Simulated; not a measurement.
**The substitutional impurity Mg_Al in AlN (P6_3mc) at charge +1**

Wanted: the geometry of Mg_Al at charge +1 in AlN (P6_3mc), and the states that it brings. We take a cell of 72 host atoms with 1 Al taken out and 1 Mg put in.

Main program and level: unnamed code; plane-wave PAW DFT, r2SCAN and HSE06; relaxation and single points of a defect supercell at fixed charge in a uniform background.

## Step 1: Starting point

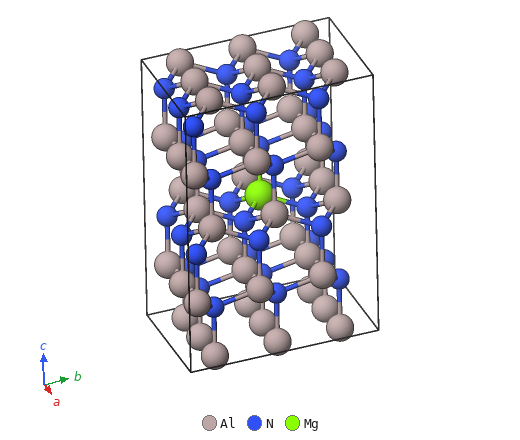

Start, viewed from a free direction; aluminium light grey, nitrogen blue, magnesium green. Some periodic images of atoms are drawn too.

The cell holds 72 atoms: 35 Al, 36 N and 1 Mg. Its edges and angles: a = 9.320 Å, b = 9.320 Å, c = 9.956 Å, α = 90.0°, β = 90.0°, γ = 120.0°. It derives from AlN (space group P6_3mc). Nearest the centre at fractional (0.444, 0.556, 0.500): Mg34 at 0.00 Å, N11 at 1.89 Å, N43 at 1.89 Å, N35 at 1.89 Å, N40 at 1.90 Å, Al9 at 3.07 Å, Al13 at 3.07 Å, Al41 at 3.07 Å. The cell carries charge +1.

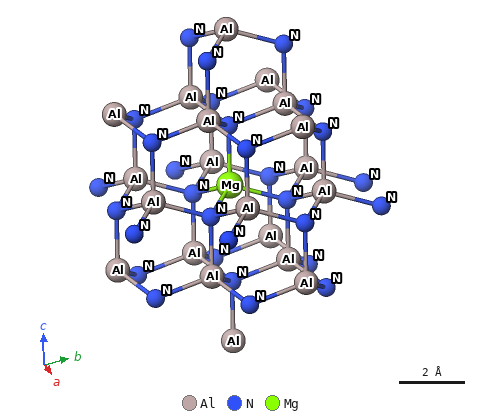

The atoms within 5 Å of the centre.

Coordinates:

```xyz
72
Lattice="9.3196 0.0000 0.0000 -4.6598 8.0710 0.0000 0.0000 0.0000 9.9565" Properties=species:S:1:pos:R:3 pbc="T T T"
Al    1.5533    0.8968    2.4852
Al    0.0000    1.7936    4.9743
N     1.5533    0.8968    4.3848
N     0.0000    1.7936    1.8957
Al    1.5533    0.8968    7.4634
Al    0.0000    1.7936    9.9525
N     1.5533    0.8968    9.3631
N     0.0000    1.7936    6.8739
Al    0.0000    3.5871    2.4852
Al   -1.5533    4.4839    4.9743
N     0.0000    3.5871    4.3848
N    -1.5533    4.4839    1.8957
Al    0.0000    3.5871    7.4634
Al   -1.5533    4.4839    9.9525
N     0.0000    3.5871    9.3631
N    -1.5533    4.4839    6.8739
Al   -1.5533    6.2774    2.4852
Al   -3.1065    7.1742    4.9743
N    -1.5533    6.2774    4.3848
N    -3.1065    7.1742    1.8957
Al   -1.5533    6.2774    7.4634
Al   -3.1065    7.1742    9.9525
N    -1.5533    6.2774    9.3631
N    -3.1065    7.1742    6.8739
Al    4.6598    0.8968    2.4852
Al    3.1065    1.7936    4.9743
N     4.6598    0.8968    4.3848
N     3.1065    1.7936    1.8957
Al    4.6598    0.8968    7.4634
Al    3.1065    1.7936    9.9525
N     4.6598    0.8968    9.3631
N     3.1065    1.7936    6.8739
Al    3.1065    3.5871    2.4852
Mg    1.5533    4.4839    4.9743
N     3.1065    3.5871    4.3848
N     1.5533    4.4839    1.8957
Al    3.1065    3.5871    7.4634
Al    1.5533    4.4839    9.9525
N     3.1065    3.5871    9.3631
N     1.5533    4.4839    6.8739
Al    1.5533    6.2774    2.4852
Al    0.0000    7.1742    4.9743
N     1.5533    6.2774    4.3848
N     0.0000    7.1742    1.8957
Al    1.5533    6.2774    7.4634
Al    0.0000    7.1742    9.9525
N     1.5533    6.2774    9.3631
N     0.0000    7.1742    6.8739
Al    7.7663    0.8968    2.4852
Al    6.2130    1.7936    4.9743
N     7.7663    0.8968    4.3848
N     6.2130    1.7936    1.8957
Al    7.7663    0.8968    7.4634
Al    6.2130    1.7936    9.9525
N     7.7663    0.8968    9.3631
N     6.2130    1.7936    6.8739
Al    6.2130    3.5871    2.4852
Al    4.6598    4.4839    4.9743
N     6.2130    3.5871    4.3848
N     4.6598    4.4839    1.8957
Al    6.2130    3.5871    7.4634
Al    4.6598    4.4839    9.9525
N     6.2130    3.5871    9.3631
N     4.6598    4.4839    6.8739
Al    4.6598    6.2774    2.4852
Al    3.1065    7.1742    4.9743
N     4.6598    6.2774    4.3848
N     3.1065    7.1742    1.8957
Al    4.6598    6.2774    7.4634
Al    3.1065    7.1742    9.9525
N     4.6598    6.2774    9.3631
N     3.1065    7.1742    6.8739
```

Screening for the image-charge correction: ε∞ = (4.49, 4.49, 4.72), ε0 = (8.15, 8.15, 9.65), computed on the host (DFPT, PBEsol, on the r2SCAN cell), and a cell off the functional's own equilibrium shifts the ionic part.

The cell's shortest repeat is 9.3 Å.

The total moment is held at 2 μB.

## Step 2: Relaxing the atoms, r2SCAN

Random displacements of about 0.05 Å break the site symmetry at the start, so that the relaxation can reach a distorted minimum if there is one. Forces are taken at one point at (¼, ¼, ¼). The cell holds 1 electron fewer than the neutral one, with a uniform background that keeps it neutral on the whole. The moment is locked at 2 μB to get this spin state; other moments, where tried, are runs of their own.

Input file qp1_M2.relax/input.yaml:

```yaml
crystal:
  lattice:
    - [3.10652185, 3.0e-08, 0.0]
    - [-1.55326095, 2.69032682, 0.0]
    - [0.0, 0.0, 4.97823886]
  atoms:
    - { symbol: Al, position: [0.666667, 0.333333, 0.499203] }
    - { symbol: Al, position: [0.333333, 0.666667, 0.999203] }
    - { symbol: "N", position: [0.666667, 0.333333, 0.880797] }
    - { symbol: "N", position: [0.333333, 0.666667, 0.380797] }
  supercell: [3, 3, 2]
  defects: [{ substitution: { at: 33, symbol: Mg } }]
total_charge: 1
basis:
  ecutwfc: 500
  xc_grid: 2
hamiltonian:
  xc: r2scan
  pseudopotentials: { kind: paw, paw: { folder: soft_1 } }
kpoints:
  mp_grid: { grid: [1, 1, 1], shift: [0.25, 0.25, 0.25] }
magnetization:
  spin_polarized: true
  initial_magnetization: 2
  spin_locking: { lock_magnetization: hard }
scf:
  occupations: { method: fixed }
  max_iter: 80
output:
  forces: true
  charged_corrections:
    epsilon: [4.49, 4.49, 4.72]
    static_epsilon: [8.15, 8.15, 9.65]
    defect_position: [0.444444, 0.555556, 0.499602]
relax:
  f_tol: 0.02
  max_steps: 60
  random_displacement: { amplitude: 0.05, seed: 2204 }
checkpoint:
  write: "../qp1_M2.relax.run"
  compress: false
  write_wavefunctions: true
  write_every: 100000
```

Started as:

```
$ dft run input.yaml --threads 8 --pin off --max-ram 18841MiB --backend cpu --events-out ev --progress --plain --runs-dir out
```

Numbers of over 12 decimals in the logs are rounded to 6 here.

The program printed:

```text
[... repeated set-up lines and file paths are left out, and long positions are rounded to six places ...]
Warning: This run holds its total moment fixed (magnetization.spin_locking.lock_magnetization: hard) and mixes its density by anderson or broyden (scf.mixing.algorithm, typed or taken by auto). [...]
Engine: dft, aarch64-unknown-linux-gnu
Pseudopotentials: kind: paw
Pseudopotential: Al, paw, valence charge 3, recommended cutoff 500 eV (meta_gga), soft_1/Al.paw
Pseudopotential: N, paw, valence charge 5, recommended cutoff 500 eV (meta_gga), soft_1/N.paw
Pseudopotential: Mg, paw, valence charge 10, recommended cutoff 500 eV (meta_gga), soft_1/Mg.paw
Functional definition: r2SCAN
  parameter k0 = 0.174
  parameter k1 = 0.065
  parameter a1 = 4.9479
  exchange = r2scan_x(k0 = k0, k1 = k1, a1 = a1)
  correlation = r2scan_c
Crystal: 72 atoms, lattice volume = 748.907 Å³
Basis set: ecut = 500 eV, 18913 PW (Γ), exchange–correlation on 144×144×150 points (8 copies of the dense FFT grid, shifted against one another)
Bands: 220, of which v1, the nominal top of the filled ones, is band 147 counted from 1 (146 counted from 0)
Symmetry: 1 space group operations
k-points: 1
Non-local potential: Al, projectors of the file, l = 0: 2, l = 1: 2, l = 2: 1
Non-local potential: N, projectors of the file, l = 0: 2, l = 1: 2, l = 2: 1
Non-local potential: Mg, projectors of the file, l = 0: 3, l = 1: 2, l = 2: 1
PAW form: soft (Blöchl's): semilocal exchange-correlation on the pseudo side does not see the compensation charge
PAW frozen core: Al, regenerated for the run's functional (the file was generated under x = pbe(κ = 0.804, μ = 0.219515), c = pbe(β = 0.066725))
PAW frozen core: N, regenerated for the run's functional (the file was generated under x = pbe(κ = 0.804, μ = 0.219515), c = pbe(β = 0.066725))
PAW frozen core: Mg, regenerated for the run's functional (the file was generated under x = pbe(κ = 0.804, μ = 0.219515), c = pbe(β = 0.066725))
PAW one-centre angular grid: Al, 302 points (default); XC on 160 Gauss nodes
PAW one-centre angular grid: N, 302 points (default); XC on 160 Gauss nodes
PAW one-centre angular grid: Mg, 302 points (default); XC on 224 Gauss nodes
Initial density: superposition of atomic densities (chi_scale 0.1, normalization cell, long waves kept (reshape's long-wave potential 0.25 eV rms))
Starting moments: Σ|m| = 2 μB on 72 of 72 sites
Initial wavefunctions: pseudopotential atomic-orbital guess
Functional: x = r2scan, c = r2scan; τ floored in thin density (d = 2e-4 eV/Å³)
SCF iter   1: F=—  HF=-34852.333103 eV  |F-HF|=—  |Δ(HF+E_count)|=         —  Δρ=6.91e-2 (↑6.91e-2 ↓6.70e-2)  dr2=1.75e2  dr2_τ=4.81e0  dr2_m=1.07e-1  M=2.000 μB ∫|m|=2.003 μB  β_m=1.20  ethr=3.10e-3  ⟨swp⟩=5.0  Hψ=1370  notcnv=0  defer=136
preconditioner: auto → Resta (q_TF=auto, 2.335 Å⁻¹)  ε∞=3.3  [insulator: Δε(μ)=0.027 eV  Ē_g=15.145 eV  n_scr=156 (ndim 8)  ℏωp=22.9 eV  f_vac=0.000  ε∞_Penn≈3.3]
spin=Collinear: Resta preconditioning applied to the charge; magnetization (m = ρ↑ − ρ↓) channel mixes plain (no charge-response kernel on spin).
SCF iter   2: F=—  HF=-34817.248220 eV  |F-HF|=—  |Δ(HF+E_count)|=    3.51e1  Δρ=3.55e-2 (↑3.55e-2 ↓3.51e-2)  dr2=4.80e1  dr2_τ=3.83e-1  dr2_m=1.67e-2  M=2.000 μB ∫|m|=2.246 μB  β_m=1.20  ethr=3.10e-3  ⟨swp⟩=3.0  Hψ=766  notcnv=0  defer=138  κ⁻¹=1.0e0(r=1)
SCF iter   3: F=—  HF=-34812.420980 eV  |F-HF|=—  |Δ(HF+E_count)|=    4.83e0  Δρ=2.08e-2 (↑1.77e-2 ↓2.08e-2)  dr2=7.40e0  dr2_τ=8.43e-2  dr2_m=2.05e-1  M=2.000 μB ∫|m|=2.500 μB  β_m=1.20  ethr=3.10e-3  ⟨swp⟩=3.0  Hψ=622  notcnv=0  defer=137  κ⁻¹=7.9e-2(r=2)
SCF iter   4: F=—  HF=-34812.851668 eV  |F-HF|=—  |Δ(HF+E_count)|=   4.31e-1  Δρ=1.35e-2 (↑1.35e-2 ↓1.35e-2)  dr2=3.23e0  dr2_τ=4.08e-2  dr2_m=9.14e-3  M=2.000 μB ∫|m|=2.322 μB  β_m=1.20  ethr=2.52e-3  ⟨swp⟩=2.0  Hψ=461  notcnv=0  defer=141  κ⁻¹=1.6e-2(r=3)
SCF iter   5: F=—  HF=-34813.173853 eV  |F-HF|=—  |Δ(HF+E_count)|=   3.22e-1  Δρ=9.12e-3 (↑6.26e-3 ↓9.12e-3)  dr2=1.44e0  dr2_τ=2.21e-2  dr2_m=8.41e-2  M=2.000 μB ∫|m|=2.312 μB  β_m=1.20  ethr=1.10e-3  ⟨swp⟩=3.0  Hψ=597  notcnv=0  defer=141  κ⁻¹=2.8e-3(r=4)
SCF iter   6: F=—  HF=-34813.174813 eV  |F-HF|=—  |Δ(HF+E_count)|=   9.60e-4  Δρ=4.79e-3 (↑4.61e-3 ↓4.79e-3)  dr2=3.54e-1  dr2_τ=6.17e-3  dr2_m=4.33e-3  M=2.000 μB ∫|m|=2.271 μB  β_m=1.20  ethr=4.90e-4  ⟨swp⟩=2.5  Hψ=558  notcnv=0  defer=142  κ⁻¹=2.3e-3(r=5)
SCF iter   7: F=—  HF=-34813.209697 eV  |F-HF|=—  |Δ(HF+E_count)|=   3.49e-2  Δρ=1.92e-3 (↑1.20e-3 ↓1.92e-3)  dr2=4.72e-2  dr2_τ=1.61e-3  dr2_m=7.13e-3  M=2.000 μB ∫|m|=2.266 μB  β_m=1.20  ethr=1.20e-4  ⟨swp⟩=3.0  Hψ=574  notcnv=0  defer=142  κ⁻¹=1.1e-3(r=6)
SCF iter   8: F=—  HF=-34813.218283 eV  |F-HF|=—  |Δ(HF+E_count)|=   8.59e-3  Δρ=1.56e-3 (↑7.65e-4 ↓1.56e-3)  dr2=3.96e-2  dr2_τ=5.47e-4  dr2_m=3.16e-3  M=2.000 μB ∫|m|=2.268 μB  β_m=1.20  ethr=1.60e-5  ⟨swp⟩=2.0  Hψ=538  notcnv=0  defer=142  κ⁻¹=8.2e-5(r=7)
SCF iter   9: F=—  HF=-34813.217476 eV  |F-HF|=—  |Δ(HF+E_count)|=   8.07e-4  Δρ=5.93e-4 (↑5.56e-4 ↓5.93e-4)  dr2=5.89e-3  dr2_τ=1.47e-4  dr2_m=3.94e-4  M=2.000 μB ∫|m|=2.269 μB  β_m=1.20  ethr=1.35e-5  ⟨swp⟩=2.5  Hψ=549  notcnv=0  defer=142  κ⁻¹=5.3e-5(r=8)
SCF iter  10: F=—  HF=-34813.218096 eV  |F-HF|=—  |Δ(HF+E_count)|=   6.20e-4  Δρ=6.02e-4 (↑3.55e-4 ↓6.02e-4)  dr2=5.29e-3  dr2_τ=8.78e-5  dr2_m=4.60e-4  M=2.000 μB ∫|m|=2.269 μB  β_m=1.20  ethr=2.00e-6  ⟨swp⟩=2.0  Hψ=451  notcnv=0  defer=142  κ⁻¹=2.8e-5(r=8)
SCF iter  11: F=—  HF=-34813.218214 eV  |F-HF|=—  |Δ(HF+E_count)|=   1.17e-4  Δρ=2.27e-4 (↑2.14e-4 ↓2.27e-4)  dr2=8.64e-4  dr2_τ=1.46e-5  dr2_m=2.15e-5  M=2.000 μB ∫|m|=2.268 μB  β_m=1.20  ethr=1.80e-6  ⟨swp⟩=2.0  Hψ=546  notcnv=0  defer=142  κ⁻¹=5.7e-5(r=8)
SCF iter  12: F=—  HF=-34813.218410 eV  |F-HF|=—  |Δ(HF+E_count)|=   1.96e-4  Δρ=1.56e-4 (↑8.83e-5 ↓1.56e-4)  dr2=3.35e-4  dr2_τ=7.90e-6  dr2_m=3.61e-5  M=2.000 μB ∫|m|=2.267 μB  β_m=1.20  ethr=2.94e-7  ⟨swp⟩=2.0  Hψ=562  notcnv=0  defer=142  κ⁻¹=4.3e-5(r=8)
SCF iter  13: F=—  HF=-34813.218453 eV  |F-HF|=—  |Δ(HF+E_count)|=   4.29e-5  Δρ=9.28e-5 (↑5.26e-5 ↓9.28e-5)  dr2=1.61e-4  dr2_τ=1.71e-6  dr2_m=8.58e-6  M=2.000 μB ∫|m|=2.267 μB  β_m=1.20  ethr=1.14e-7  ⟨swp⟩=2.0  Hψ=467  notcnv=0  defer=142  κ⁻¹=2.7e-5(r=8)
SCF iter  14: F=—  HF=-34813.218456 eV  |F-HF|=—  |Δ(HF+E_count)|=   2.98e-6  Δρ=5.26e-5 (↑3.19e-5 ↓5.26e-5)  dr2=3.77e-5  dr2_τ=8.88e-7  dr2_m=4.38e-6  M=2.000 μB ∫|m|=2.267 μB  β_m=1.20  ethr=5.49e-8  ⟨swp⟩=2.0  Hψ=506  notcnv=0  defer=142  κ⁻¹=4.8e-5(r=8)
[...]
SCF iter   7: F=—  HF=-34815.626316 eV  |F-HF|=—  |Δ(HF+E_count)|=   5.79e-5  Δρ=3.89e-5 (↑3.64e-5 ↓3.89e-5)  dr2=2.81e-5  dr2_τ=5.97e-7  dr2_m=1.79e-6  M=2.000 μB ∫|m|=2.273 μB  β_m=1.20  ethr=5.12e-8  ⟨swp⟩=2.0  Hψ=598  notcnv=0  defer=130  κ⁻¹=2.6e-4(r=6)
SCF iter   8: F=—  HF=-34815.625818 eV  |F-HF|=—  |Δ(HF+E_count)|=   4.98e-4  Δρ=2.23e-5 (↑2.03e-5 ↓2.23e-5)  dr2=7.68e-6  dr2_τ=8.04e-8  dr2_m=1.71e-7  M=2.000 μB ∫|m|=2.273 μB  β_m=1.20  ethr=9.55e-9  ⟨swp⟩=2.0  Hψ=598  notcnv=0  defer=130  κ⁻¹=6.1e-5(r=7)
SCF iter   9: F=—  HF=-34815.625821 eV  |F-HF|=—  |Δ(HF+E_count)|=   3.00e-6  Δρ=1.55e-5 (↑1.27e-5 ↓1.55e-5)  dr2=3.56e-6  dr2_τ=3.65e-8  dr2_m=1.60e-7  M=2.000 μB ∫|m|=2.273 μB  β_m=1.20  ethr=2.61e-9  ⟨swp⟩=2.0  Hψ=543  notcnv=0  defer=130  κ⁻¹=1.6e-5(r=8)
SCF iter  10: F=—  HF=-34815.625822 eV  |F-HF|=—  |Δ(HF+E_count)|=   8.96e-7  Δρ=7.15e-6 (↑4.75e-6 ↓7.15e-6)  dr2=7.32e-7  dr2_τ=1.27e-8  dr2_m=4.44e-8  M=2.000 μB ∫|m|=2.273 μB  β_m=1.20  ethr=1.21e-9  ⟨swp⟩=2.0  Hψ=579  notcnv=0  defer=130  κ⁻¹=5.0e-6(r=8)
SCF iter  11: F=—  HF=-34815.625822 eV  |F-HF|=—  |Δ(HF+E_count)|=   1.42e-7  Δρ=2.43e-6 (↑2.00e-6 ↓2.43e-6)  dr2=9.33e-8  dr2_τ=1.73e-9  dr2_m=5.29e-9  M=2.000 μB ∫|m|=2.273 μB  β_m=1.20  ethr=3.40e-11  ⟨swp⟩=2.0  Hψ=1337  notcnv=0  κ⁻¹=7.0e-6(r=8)
SCF iter  12: F=-34815.625823 eV  HF=-34815.625823 eV  |F-HF|=1.56e-8  |Δ(HF+E_count)|=   2.41e-8  Δρ=1.59e-6 (↑1.29e-6 ↓1.59e-6)  dr2=3.80e-8  dr2_τ=6.80e-10  dr2_m=1.44e-9  M=2.000 μB ∫|m|=2.273 μB  ethr=3.17e-11  ⟨swp⟩=3.0  Hψ=994  notcnv=0
SCF 6 converged in 12 iterations: F = -34815.625823 eV  dr2 = 3.80e-8
relax step   6: F+E_penalty+E_count = -34815.62582252 eV  Δ(F+E_penalty+E_count) = -1.034e-2 eV  max|allowed force component| = 1.379e-2 eV/Å  Δτ_max = 0.0260 Å  (12 SCF iters, accepted)
NSCF: frozen V_eff on 1 k-points
the band table was solved once a step of the walk had ended and its energy, with any forces and stress, was formed, with the checks that follow a solve (2368 applications of the Hamiltonian). They found nothing against the state; [...]
iter 1 solved again at ethr=1.29e-11 eV; its pass at ethr=3.10e-3 eV (dr2=3.80e-8 eV) is discarded
SCF iter   1: F=—  HF=-34815.625823 eV  |F-HF|=—  |Δ(HF+E_count)|=         —  Δρ=1.59e-6 (↑1.29e-6 ↓1.59e-6)  dr2=3.79e-8  dr2_τ=6.80e-10  dr2_m=1.44e-9  M=2.000 μB ∫|m|=2.273 μB  β_m=1.20  ethr=1.29e-11  ⟨swp⟩=1.0  Hψ=1220  notcnv=0
SCF iter   2: F=-34815.625823 eV  HF=-34815.625823 eV  |F-HF|=1.06e-8  |Δ(HF+E_count)|=   1.22e-8  Δρ=1.01e-6 (↑9.64e-7 ↓1.01e-6)  dr2=1.92e-8  dr2_τ=2.75e-10  dr2_m=1.13e-10  M=2.000 μB ∫|m|=2.273 μB  ethr=1.29e-11  ⟨swp⟩=2.5  Hψ=743  notcnv=0
SCF 7 converged in 2 iterations: F = -34815.625823 eV  dr2 = 1.92e-8
NSCF: frozen V_eff on 1 k-points
the band table was solved once a step of the walk had ended and its energy, with any forces and stress, was formed, with the checks that follow a solve (1590 applications of the Hamiltonian). They found nothing against the state; [...]
SCF converged after 2 iterations
Stability not checked: this state was not tested for a lower state beside it, because the mixer in use, unlike msr1, does not test its closes by its own steps (another_mixer; see scf.mixing.algorithm and scf.lower_state_search)
Magnetization: 2.0000 μB (148.0000 up, 146.0000 down)
Absolute magnetization: 2.2765 μB (∫|ρ↑−ρ↓|, with the PAW one-centre terms)
Spin contamination: 0.0102 ħ² per cell (⟨S²⟩ above its minimum at these occupations)
Per-site moments (μB) at R_I (Å): [(-9.948859347806377e-6, 0.776525), (-0.000393743, 0.765503), (0.012769, 0.774056), [... 69 left out ...]
Free energy (F): -34815.625823 eV
Harris-Foulkes:  -34815.625823 eV  (|F-HF|=1.06e-8)
Internal energy: -34815.625823 eV  (E = F + TS)
E sigma→0 (E₀):  -34815.625823 eV
Fermi energy:    6.682125 (↑ 6.635715, ↓ 6.682125) eV
--- Per-component energies (eV) ---
  E_band       = 58.708340
  E_kinetic    = 5709.435558
  E_local      = -9458.866393  (includes V_loc(G=0)·N_el)
  E_nonlocal   = 1757.918219
  E_hartree    = 3497.713392
  E_xc         = -3446.089385
  E_vxc        = -4234.066648  (∫ρ·V_xc dr)
  E_paw        = -21607.056858  (= ΣΔE_a)
  E_vpaw       = -938.051233  (= ΣTr[D̂ρ^β])
  E_aug_tail   = 0.000369  (compensation charges beyond the density's cutoff)
  E_vtau       = 226.912047  (kinetic-family band-sum trace: ∫τ·v_τ [+ j·A + Jᵃ·Aᵃ] dr)
  E_ewald      = -11265.486400
  E_core_change = -3.194324  (= ΣΔE_core)
  E_smearing   = -0.000000  (= −TS)
  E_closure    = 0.000000  (closes the sum)
  E_deformation_potential = 17.233090  (in the stress; not in F)
  Σ components = -34815.625823   (vs F -34815.625823, Δ=0.00e0)
--- Forces (eV/Å), atoms counted from 1 ---
  atom   1  Al     0.00320295     0.00891684     0.00417604
  atom   2  Al     0.00091394     0.00714712    -0.00294575
  [... 6 atoms left out ...]
  atom   9  Al     0.01182607     0.00394788     0.00613668
  [... 1 atom left out ...]
  atom  11  N      0.00149066    -0.00245685    -0.00138583
  [... 1 atom left out ...]
  atom  13  Al     0.00114187     0.00034563     0.00531134
  [... 20 atoms left out ...]
  atom  34  Mg    -0.01379119    -0.00529469     0.00077781
  atom  35  N      0.00365805    -0.00841632    -0.00701315
  [... 1 atom left out ...]
  atom  37  Al    -0.00113191    -0.00014831     0.01266297
  [... 2 atoms left out ...]
  atom  40  N     -0.00305480    -0.00305764    -0.00948110
  atom  41  Al    -0.00042170    -0.00384791     0.00424212
  [... 1 atom left out ...]
  atom  43  N     -0.00245985     0.00989664    -0.00600849
  [... 1 atom left out ...]
  atom  45  Al    -0.00099193    -0.00087393     0.01125743
  [... 27 atoms left out ...]
  max |Σ_I F_I| component: 1.53e-2 eV/Å
--- Charged-cell corrections in eV (Makov–Payne, q = +1.000 e, ε = [8.150, 8.150, 9.650]) ---
  F (periodic)     = -34815.625823  (uncorrected; the corrections below are reported, never added to it)
  E_corr1          = +0.262777  (monopole, q²α_M/2ε̄L, of the cell on which ε is isotropic)
  F Makov-Payne    = -34815.363045  (F + E_corr1; no measured alignment; for a localised charge, not one spread in a band: unchecked)
  no potential alignment in this run, which stands beside a crystal: run the host's input off dft write-host-input, and read the two finished runs by dft place-levels (neither reads a slab, a wire or a sheet, whose cell leaves a vacuum)
--- Band table (eV) ---
  k-point 0 ↑: bands = ["-68.9195", "-34.0680", "-34.0462", "-34.0114", [... 212 left out ...] "17.8196", "17.8712", "17.9249", "17.9722"]
  k-point 0 ↓: bands = ["-68.9071", "-34.0464", "-34.0190", "-33.9983", [... 212 left out ...] "17.8725", "17.9075", "17.9672", "18.0087"]
--- Relaxed structure (6 steps of the walk, 5 accepted, 0 SCFs on fresh bases) ---
  F+E_penalty+E_count = -34815.62582252 eV   max|allowed force component| = 1.379e-2 eV/Å
  atoms:
    - { symbol: Al, position: [0.221577, 0.110497, 0.249263] }
    - { symbol: Al, position: [0.107934, 0.219477, 0.500387] }
    [... 6 atoms left out ...]
    - { symbol: Al, position: [0.219229, 0.442196, 0.248218] }
    [... 1 atom left out ...]
    - { symbol: N, position: [0.204736, 0.435420, 0.437229] }
    [... 1 atom left out ...]
    - { symbol: Al, position: [0.216942, 0.441696, 0.751014] }
    [... 20 atoms left out ...]
    - { symbol: Mg, position: [0.443282, 0.555998, 0.493981] }
    - { symbol: N, position: [0.565760, 0.434246, 0.435645] }
    [... 1 atom left out ...]
    - { symbol: Al, position: [0.557800, 0.441880, 0.751751] }
    [... 2 atoms left out ...]
    - { symbol: N, position: [0.444555, 0.555499, 0.705888] }
    - { symbol: Al, position: [0.557211, 0.780020, 0.248178] }
    [... 1 atom left out ...]
    - { symbol: N, position: [0.564282, 0.794790, 0.437461] }
    [... 1 atom left out ...]
    - { symbol: Al, position: [0.558130, 0.782753, 0.751305] }
    [... 27 atoms left out ...]
```

The job ended after 2.5 min (8 threads of Arm Neoverse V1, shared host; peak memory 2.8 GiB; 19 min of CPU time).

(Part 1 of 2 ends here.)

[Logs are printed without paths, hosts, clocks, repeated set-up lines and the standing remarks that a program may print on its own settings, such as how far it seeks lower states.]

[Hosts, paths, dates, database ids (printed as entryN), source tags and the programs' standing remarks are cut or masked in the printed files.]

[A defect's name tells the site on which it was built; relaxed atoms can leave that site.]

[For some hosts the program warned that the k-mesh of the response run may be too coarse for force constants and the static dielectric constant; such warnings are not shown here.]
